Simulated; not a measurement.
# Geometry relaxation, with input and output: Si3O3

Si3O3, computed with RKS r2SCAN-D4/def2-SVP.

The geometry: GFN1-xTB start. Figures and captions count atoms from 1; the log counts them from 0 in places.

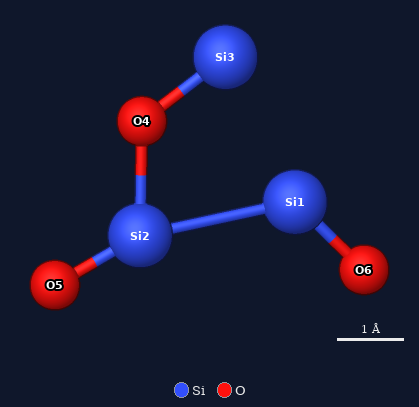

Fig. 1: The structure as given in the input (ball-and-stick view, seen at a tilt; atoms are numbered from 1 in the order of the input). Bond lengths as drawn: O–Si 1.52 to 1.77 Å and Si–Si 2.47 Å.

Input:
```yaml
crystal:
  periodic: [false, false, false]
  atoms:
    - {symbol: Si, position_ang: [-0.163490, -1.354320, 0.459320]}
    - {symbol: Si, position_ang: [-0.537430, 1.024510, -0.081600]}
    - {symbol: Si, position_ang: [1.978410, -0.579860, -0.612450]}
    - {symbol: O, position_ang: [1.112270, 0.786910, -0.668090]}
    - {symbol: O, position_ang: [-1.200480, 2.386170, -0.228630]}
    - {symbol: O, position_ang: [-1.189290, -2.263410, 1.131440]}
basis:
  gaussian: {orbitals: def2-SVP}
hamiltonian: {xc: r2scan, dispersion: d4}
scf: {lower_state_search: "off"}
output: {orbitals: {seedname: orbitals}}
relax: {f_tol: 0.02, max_steps: 100}
```

Run on 4 threads of Arm Neoverse V1, 23 GiB of memory available, shared host.

Launch command:
```bash
dft run in.yaml --threads 4 --pin off --events-out ev --progress --plain --max-ram 4787MiB
```

What the program printed:
```
Functional definition: r2SCAN
  name "r2SCAN"
  cite "Furness, Kaplan, Ning, Perdew & Sun, J. Phys. Chem. Lett. 11, 8208 (2020) doi:10.1021/acs.jpclett.0c02405"
  cite "Furness, Kaplan, Ning, Perdew & Sun, J. Phys. Chem. Lett. 11, 9248 (2020) doi:10.1021/acs.jpclett.0c03077"
  parent r2scan
  parameter k0 = 0.174
  parameter k1 = 0.065
  parameter a1 = 4.9479
  exchange = r2scan_x(k0 = k0, k1 = k1, a1 = a1)
  correlation = r2scan_c
these checks for a lower state are left out or cut short: stability, starts, cluster_reference, orbital_swaps, neighbouring_geometries, increment
1017 factors; their error is unknown
mean field evaluation 1: about -29735.9355 eV, gradient 1.0e2 eV
mean field evaluation 2: about -29327.9023 eV, gradient 3.1e2 eV
mean field evaluation 4: about -29752.6519 eV, gradient 4.6e1 eV
mean field evaluation 8: about -29756.8998 eV, gradient 1.3e0 eV
mean field evaluation 16: about -29756.8064 eV, gradient 1.7e-3 eV
mean field -29756.80642585 eV, -1093.5424662623 hartree, gradient 4.3e-6 eV, S^2 0.000000; 0 other end points of the search recorded, 0 dependent functions left out
the calculation of the forces begins
reference -29756.80643525 eV, -1093.5424666076 hartree; 33, 33 occupied and 63, 63 virtual orbitals, 1017 factors
relax step   1: F+E_penalty+E_count = -29756.86515486 eV  Δ(F+E_penalty+E_count) = +0.000e0 eV  max|allowed force component| = 1.117e0 eV/Å  Δτ_max = 0.0000 Å  (20 SCF iters, accepted)
these checks for a lower state are left out or cut short: stability, starts, cluster_reference, orbital_swaps, neighbouring_geometries, increment
1017 factors; their error is unknown
mean field -29756.85728657 eV, -1093.5443353590 hartree, gradient 1.5e-6 eV, S^2 0.000000; 0 other end points of the search recorded, 0 dependent functions left out
the calculation of the forces begins
reference -29756.85729596 eV, -1093.5443357044 hartree; 33, 33 occupied and 63, 63 virtual orbitals, 1017 factors
relax step   2: F+E_penalty+E_count = -29756.91554559 eV  Δ(F+E_penalty+E_count) = -5.039e-2 eV  max|allowed force component| = 8.527e-1 eV/Å  Δτ_max = 0.1942 Å  (29 SCF iters, accepted)
these checks for a lower state are left out or cut short: stability, starts, cluster_reference, orbital_swaps, neighbouring_geometries, increment
1017 factors; their error is unknown
mean field evaluation 32: about -29756.7647 eV, gradient 9.1e0 eV
mean field -29756.88631645 eV, -1093.5454021877 hartree, gradient 1.4e-6 eV, S^2 0.000000; 0 other end points of the search recorded, 0 dependent functions left out
the calculation of the forces begins
reference -29756.88632586 eV, -1093.5454025334 hartree; 33, 33 occupied and 63, 63 virtual orbitals, 1017 factors
relax step   3: F+E_penalty+E_count = -29756.94465963 eV  Δ(F+E_penalty+E_count) = -2.911e-2 eV  max|allowed force component| = 5.187e-1 eV/Å  Δτ_max = 0.1157 Å  (29 SCF iters, accepted)
these checks for a lower state are left out or cut short: stability, starts, cluster_reference, orbital_swaps, neighbouring_geometries, increment
1017 factors; their error is unknown
mean field -29756.88904978 eV, -1093.5455026357 hartree, gradient 2.5e-6 eV, S^2 0.000000; 0 other end points of the search recorded, 0 dependent functions left out
the calculation of the forces begins
reference -29756.88905919 eV, -1093.5455029812 hartree; 33, 33 occupied and 63, 63 virtual orbitals, 1017 factors
relax step   4: F+E_penalty+E_count = -29756.94737791 eV  Δ(F+E_penalty+E_count) = -2.718e-3 eV  max|allowed force component| = 3.908e-1 eV/Å  Δτ_max = 0.0574 Å  (23 SCF iters, accepted)
these checks for a lower state are left out or cut short: stability, starts, cluster_reference, orbital_swaps, neighbouring_geometries, increment
1017 factors; their error is unknown
mean field -29756.89357148 eV, -1093.5456688050 hartree, gradient 2.6e-6 eV, S^2 0.000000; 0 other end points of the search recorded, 0 dependent functions left out
the calculation of the forces begins
reference -29756.89358088 eV, -1093.5456691504 hartree; 33, 33 occupied and 63, 63 virtual orbitals, 1017 factors
relax step   5: F+E_penalty+E_count = -29756.95188924 eV  Δ(F+E_penalty+E_count) = -4.511e-3 eV  max|allowed force component| = 2.894e-1 eV/Å  Δτ_max = 0.0266 Å  (21 SCF iters, accepted)
these checks for a lower state are left out or cut short: stability, starts, cluster_reference, orbital_swaps, neighbouring_geometries, increment
1017 factors; their error is unknown
mean field -29756.89986038 eV, -1093.5458999179 hartree, gradient 1.7e-6 eV, S^2 0.000000; 0 other end points of the search recorded, 0 dependent functions left out
the calculation of the forces begins
reference -29756.89986976 eV, -1093.5459002625 hartree; 33, 33 occupied and 63, 63 virtual orbitals, 1017 factors
relax step   6: F+E_penalty+E_count = -29756.95822296 eV  Δ(F+E_penalty+E_count) = -6.334e-3 eV  max|allowed force component| = 7.986e-2 eV/Å  Δτ_max = 0.0186 Å  (23 SCF iters, accepted)
these checks for a lower state are left out or cut short: stability, starts, cluster_reference, orbital_swaps, neighbouring_geometries, increment
1017 factors; their error is unknown
mean field evaluation 64: about -29756.9002 eV, gradient 1.1e-5 eV
mean field -29756.90021991 eV, -1093.5459131305 hartree, gradient 1.4e-6 eV, S^2 0.000000; 0 other end points of the search recorded, 0 dependent functions left out
the calculation of the forces begins
reference -29756.90022928 eV, -1093.5459134747 hartree; 33, 33 occupied and 63, 63 virtual orbitals, 1017 factors
relax step   7: F+E_penalty+E_count = -29756.95857061 eV  Δ(F+E_penalty+E_count) = -3.476e-4 eV  max|allowed force component| = 4.047e-2 eV/Å  Δτ_max = 0.0115 Å  (24 SCF iters, accepted)
these checks for a lower state are left out or cut short: stability, starts, cluster_reference, orbital_swaps, neighbouring_geometries, increment
1017 factors; their error is unknown
mean field -29756.90035129 eV, -1093.5459179585 hartree, gradient 1.4e-6 eV, S^2 0.000000; 0 other end points of the search recorded, 0 dependent functions left out
the calculation of the forces begins
reference -29756.90036067 eV, -1093.5459183030 hartree; 33, 33 occupied and 63, 63 virtual orbitals, 1017 factors
relax step   8: F+E_penalty+E_count = -29756.95870517 eV  Δ(F+E_penalty+E_count) = -1.346e-4 eV  max|allowed force component| = 1.214e-2 eV/Å  Δτ_max = 0.0049 Å  (24 SCF iters, accepted)
```

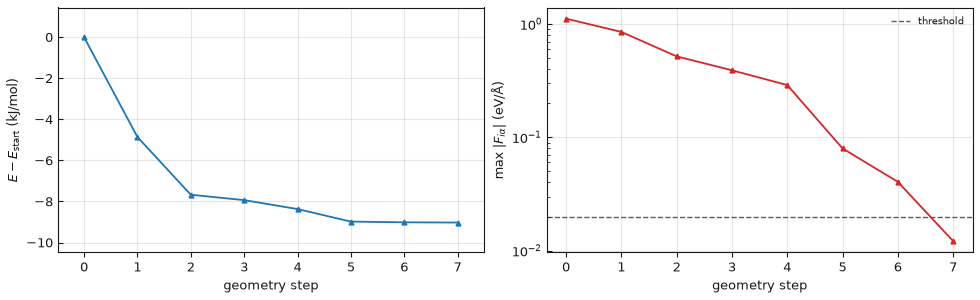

Fig. 2: Progress of the relaxation, step by step (the first geometry is step 0 here and step 1 in the log).

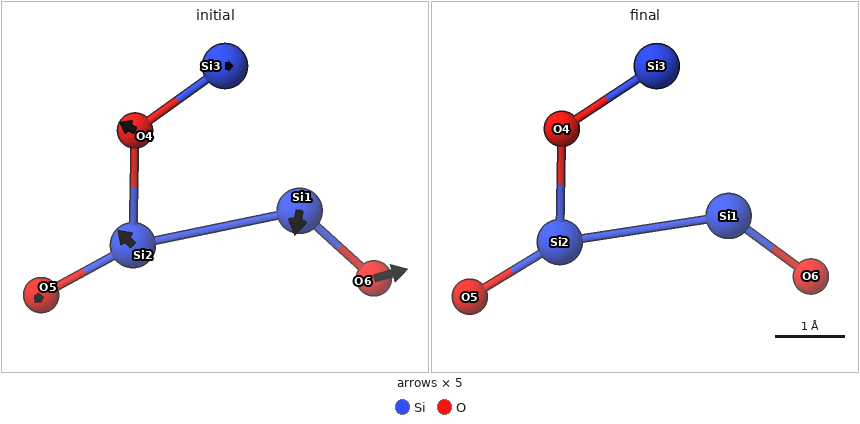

Fig. 3: Before (left) and after (right) the relaxation, at one scale (ball-and-stick view, seen at a tilt). The black arrows give the displacements, magnified 5 times. The energy falls by 9.03 kJ/mol in 7 geometry steps. The largest force component goes from 1.1 to 0.012 eV/Å. O6 moves most after the best rigid fit: 0.10 Å. Largest moves by element: O 0.10 Å, Si 0.08 Å. Distances before and after: Si3–O4 1.619 → 1.661 Å, Si2–O4 1.767 → 1.747 Å, Si1–O6 1.527 → 1.543 Å, Si2–O5 1.522 → 1.534 Å. Among the angles that change: Si2–Si1–O6 124.7° → 133.4°, Si1–Si2–O5 161.8° → 156.0°, Si1–Si2–O4 78.6° → 81.6°. (Atoms are counted from 1 in the order of the input.)

```
Total energy: -29756.95871454 eV, -1093.5480627684 hartree
Atom 0 at    -0.235223    -1.330910     0.481889 Å, force    -0.004631     0.003018     0.001295 eV/Å
Atom 1 at    -0.494599     1.060826    -0.115472 Å, force    -0.000340    -0.010136     0.002863 eV/Å
Atom 2 at     1.978096    -0.602804    -0.603508 Å, force    -0.008129     0.010890    -0.000014 eV/Å
Atom 3 at     1.138888     0.828380    -0.690874 Å, force     0.012140    -0.009730    -0.001960 eV/Å
Atom 4 at    -1.221566     2.407809    -0.223898 Å, force    -0.002250     0.001083     0.000689 eV/Å
Atom 5 at    -1.165608    -2.363301     1.151853 Å, force     0.003209     0.004876    -0.002874 eV/Å
Dipole moment:     0.860056    -0.356846    -0.234798 e Å
Checks for a lower state left out: stability, starts, cluster_reference, orbital_swaps, neighbouring_geometries, increment
```

Trajectory as extended XYZ (Å, eV, eV/Å), 8 frames, from step=1 to step=8:
```
6
Properties=species:S:1:pos:R:3:forces:R:3 step=1 energy=-29756.86515
Si   -0.1635   -1.3543    0.4593   -0.1585   0.4734  -0.0666
Si   -0.5374    1.0245   -0.0816    0.5897  -0.6132  -0.0681
Si    1.9784   -0.5799   -0.6125    0.8274  -0.8088  -0.0977
O     1.1123    0.7869   -0.6681   -0.3899   1.1169  -0.1604
O    -1.2005    2.3862   -0.2286   -0.4110   0.6213  -0.0174
O    -1.1893   -2.2634    1.1314   -0.4577  -0.7896   0.4101
6
Properties=species:S:1:pos:R:3:forces:R:3 step=2 energy=-29756.91555
Si   -0.2822   -1.3238    0.4964   -0.0201  -0.8527   0.2345
Si   -0.5131    1.0744   -0.1204    0.3429  -0.1352  -0.0425
Si    1.9596   -0.5815   -0.6102    0.2143  -0.6772   0.1303
O     1.1438    0.8312   -0.6810   -0.6092   0.5771   0.0377
O    -1.1750    2.4457   -0.2517   -0.2434   0.3099  -0.0075
O    -1.1331   -2.4459    1.1669    0.3155   0.7781  -0.3525
6
Properties=species:S:1:pos:R:3:forces:R:3 step=3 energy=-29756.94466
Si   -0.2109   -1.3523    0.4925   -0.5187  -0.3037   0.3301
Si   -0.5012    1.0522   -0.0836    0.1398  -0.0090  -0.1667
Si    1.9944   -0.5741   -0.6093    0.1077  -0.2000  -0.0282
O     1.1293    0.8239   -0.7120   -0.1534   0.1599   0.0909
O    -1.2088    2.4057   -0.2360   -0.0492  -0.0130   0.0589
O    -1.2028   -2.3554    1.1484    0.4738   0.3657  -0.2850
6
Properties=species:S:1:pos:R:3:forces:R:3 step=4 energy=-29756.94738
Si   -0.2278   -1.3552    0.4699   -0.3908  -0.2671   0.1825
Si   -0.5186    1.0430   -0.1274    0.2419   0.1016   0.0148
Si    1.9813   -0.5848   -0.6273    0.1049  -0.1275   0.0535
O     1.1509    0.8402   -0.6614   -0.2426   0.0593  -0.0216
O    -1.2034    2.4136   -0.2283   -0.0613  -0.0627   0.0012
O    -1.1823   -2.3567    1.1745    0.3479   0.2964  -0.2304
6
Properties=species:S:1:pos:R:3:forces:R:3 step=5 energy=-29756.95189
Si   -0.2304   -1.3481    0.4827   -0.2842  -0.2560   0.1768
Si   -0.5108    1.0524   -0.1097    0.2055   0.0620  -0.0747
Si    1.9818   -0.5841   -0.6151    0.0861  -0.1616   0.0242
O     1.1417    0.8336   -0.6854   -0.2368   0.1000   0.0459
O    -1.2032    2.4166   -0.2344   -0.0600  -0.0325   0.0267
O    -1.1792   -2.3704    1.1620    0.2894   0.2881  -0.1987
6
Properties=species:S:1:pos:R:3:forces:R:3 step=6 energy=-29756.95822
Si   -0.2358   -1.3320    0.4818    0.0463   0.0039  -0.0189
Si   -0.4985    1.0588   -0.1133   -0.0070   0.0748  -0.0193
Si    1.9832   -0.6001   -0.6066   -0.0614  -0.0011   0.0246
O     1.1359    0.8254   -0.6882    0.0217   0.0261  -0.0164
O    -1.2188    2.4108   -0.2261    0.0272  -0.0799   0.0128
O    -1.1661   -2.3628    1.1524   -0.0268  -0.0239   0.0172
6
Properties=species:S:1:pos:R:3:forces:R:3 step=7 energy=-29756.95857
Si   -0.2350   -1.3290    0.4809   -0.0405  -0.0271   0.0246
Si   -0.4956    1.0621   -0.1156    0.0114  -0.0253   0.0027
Si    1.9746   -0.6053   -0.6013    0.0035   0.0299  -0.0103
O     1.1372    0.8279   -0.6900    0.0253  -0.0213  -0.0036
O    -1.2198    2.4100   -0.2251   -0.0172   0.0178   0.0016
O    -1.1613   -2.3657    1.1511    0.0175   0.0260  -0.0149
6
Properties=species:S:1:pos:R:3:forces:R:3 step=8 energy=-29756.95871
Si   -0.2352   -1.3309    0.4819   -0.0046   0.0030   0.0013
Si   -0.4946    1.0608   -0.1155   -0.0003  -0.0101   0.0029
Si    1.9781   -0.6028   -0.6035   -0.0081   0.0109   0.0000
O     1.1389    0.8284   -0.6909    0.0121  -0.0097  -0.0020
O    -1.2216    2.4078   -0.2239   -0.0022   0.0011   0.0007
O    -1.1656   -2.3633    1.1519    0.0032   0.0049  -0.0029
```

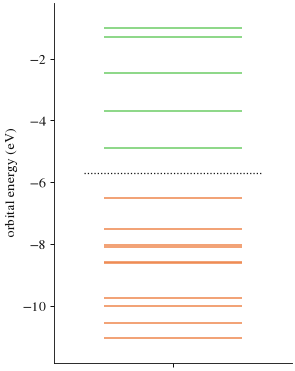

Fig. 4: Orbital energies near the frontier; the dotted line parts filled from empty levels, and levels within 0.02 eV of each other stand side by side. Highest filled −6.52 eV, lowest empty −4.90 eV, 1.62 eV apart.

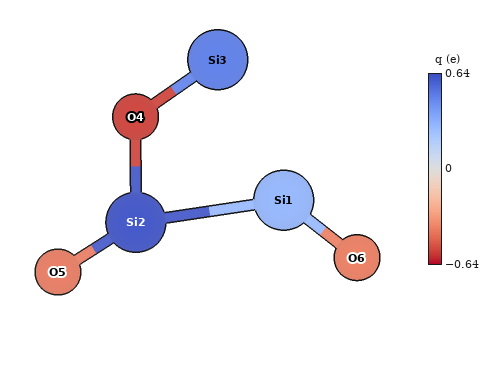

Fig. 5: Mulliken charges, as the colour of each atom (ball-and-stick view, seen on its broad side; atoms are numbered from 1 in the order of the input; Mulliken charges depend strongly on the basis). By element: Si +0.28 to +0.61 and O −0.55 to −0.39 e.

Key numbers:

- outcome: converged
- total energy: −29756.9587 eV
- mean-field energy: −29756.9004 eV
- dispersion energy: −0.0584 eV
- HOMO: −6.52 eV
- LUMO: −4.90 eV
- largest force (length of the vector) at the end: 0.016 eV/Å
- dipole moment: 4.61 D
- wall time: 11 s (CPU time 39 s)
- peak memory: 0.14 GiB
